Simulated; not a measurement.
# Tl⁺: atomic calculation

The Tl⁺ ion in the configuration [Xe] 4f14 5d10 6s2. Computed at this level: Dirac Kohn-Sham, BLYP, spin-unpolarised, spherical densities, point nucleus (the in-house radial solver).

### Input
```
Z 81
configuration [Hg]
relativity Dirac
functional b88,lyp
spin unpolarised
j_filling average
nucleus point
c 137.035999084
```

Energies in input and log are in hartree, lengths in bohr.

Hardware: 1 thread of AMD EPYC, 163 GiB of memory available, shared host.

Launched within a batch (the task file carries these settings):
```bash
python <driver script> task.json out
```

### Output
```
1s1/2   1   2.0000       -3142.27477634
2s1/2   1   2.0000        -559.21149154
2p1/2   1   2.0000        -536.73230475
2p3/2   1   4.0000        -460.78629597
3s1/2   1   2.0000        -133.65390976
3p1/2   1   2.0000        -123.53532151
3p3/2   1   4.0000        -106.65161614
3d3/2   1   4.0000         -89.98747267
3d5/2   1   6.0000         -86.38254385
4s1/2   1   2.0000         -30.02334493
4p1/2   1   2.0000         -25.66771182
4p3/2   1   4.0000         -21.56151122
4d3/2   1   4.0000         -14.46294715
4d5/2   1   6.0000         -13.69720159
4f5/2   1   6.0000          -4.53293696
4f7/2   1   8.0000          -4.36391728
5s1/2   1   2.0000          -5.06576894
5p1/2   1   2.0000          -3.60388970
5p3/2   1   4.0000          -2.85840667
5d3/2   1   4.0000          -0.87858514
5d5/2   1   6.0000          -0.79741076
6s1/2   1   2.0000          -0.59911057
Etot -20289.733278307274
Ekin 23522.68699403871
Encl -51259.54117542849
Eh 7829.945906157956
Exc -382.82500307545234
err 3.3092196145775096e-09
it 15
```

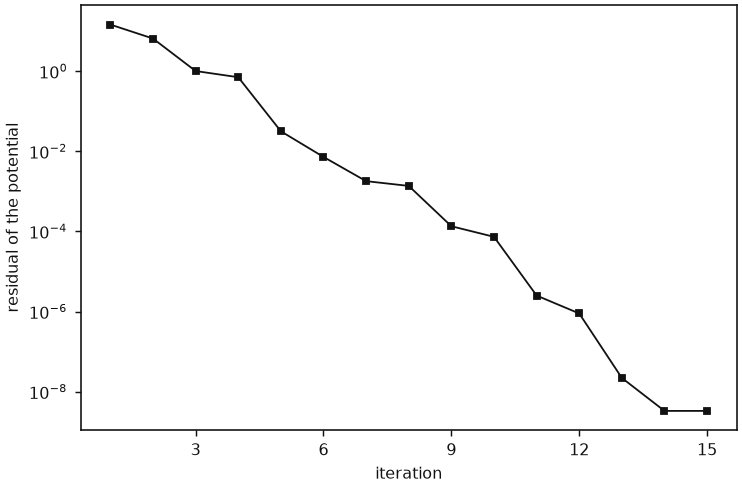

Figure 1. Convergence: residual of the potential against the iteration. The residual falls almost steadily, with no more than small rises or pauses. It goes from 15 to 3.3×10⁻⁹ in 15 steps.

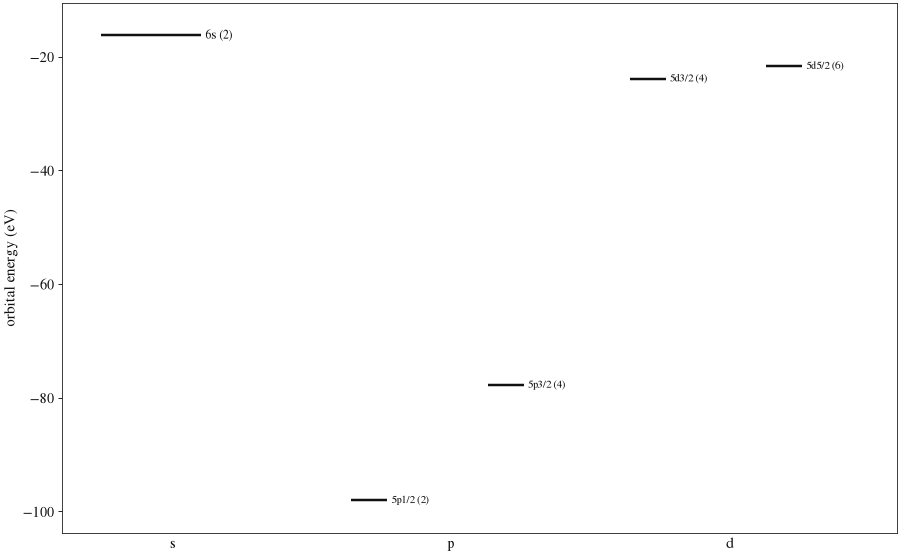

Figure 2. The outer levels are drawn by angular momentum (occupations in brackets, the lower j at the left of each column). The highest occupied level is 6s at −16.3 eV. The highest 3 occupied levels, from the top down, are 6s (−16.3 eV), 5d5/2 (−21.7 eV), 5d3/2 (−23.9 eV). Spin-orbit splittings: 5d 2.21 eV, 5p 20.3 eV. The measured ionisation energy (NIST) is 20.4 eV; minus the highest level, 16.3 eV, lies 20 % below it, as is usual for a semilocal functional, whose potential decays too fast.

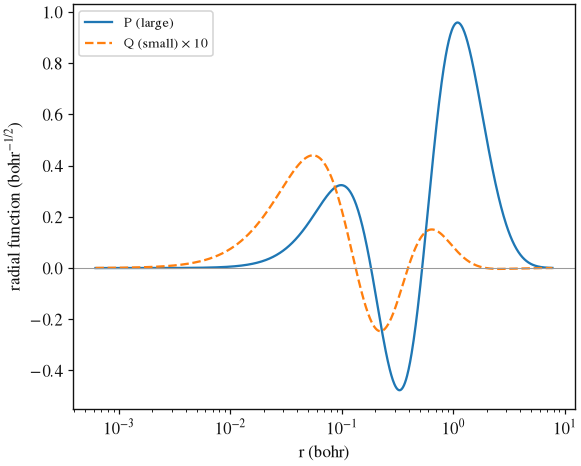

Figure 3. The large and small radial components of one occupied spinor. It is 5d3/2. The spinor has κ = 2: the large component has l = 2 and 2 radial nodes (r = 0.183 and 0.527 bohr), the small one has l = 1. The small component carries 0.029 % of the norm; ⟨r⟩ = 1.35 bohr and the eigenvalue is −23.9 eV. The nodes of P give n − l − 1 and its extent picks the shell; Q has as many nodes as P for κ < 0 and one more for κ > 0.

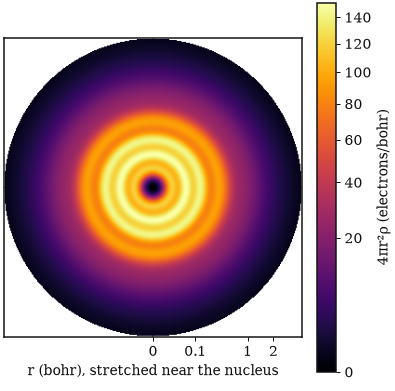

Figure 4. The radial density 4πr²ρ as a disc about the nucleus, with the radius drawn as r to the power 0.35. There are 4 maxima, at r = 0.0109, 0.0504, 0.139 and 0.360 bohr, parted by minima at 0.0216, 0.0896 and 0.255 bohr, inside which lie 2.0, 11.0 and 30.1 electrons. The configuration has 6 principal shells, so not every shell has a maximum of its own.

### Results in brief

| quantity | value |
| --- | --- |
| outcome | converged |
| total energy | −20289.7333 hartree |
| kinetic energy | 23522.6870 hartree |
| electron–nucleus energy | −51259.5412 hartree |
| Hartree energy | 7829.9459 hartree |
| exchange–correlation energy | −382.825003 hartree |
| radius at density 0.001 e/bohr³ | 3.97 bohr |
| SCF iterations | 15 |

The run behind this needed 0.17 s of wall time on one thread of AMD EPYC 7R43. The machine was shared with other jobs, which can slow a run.
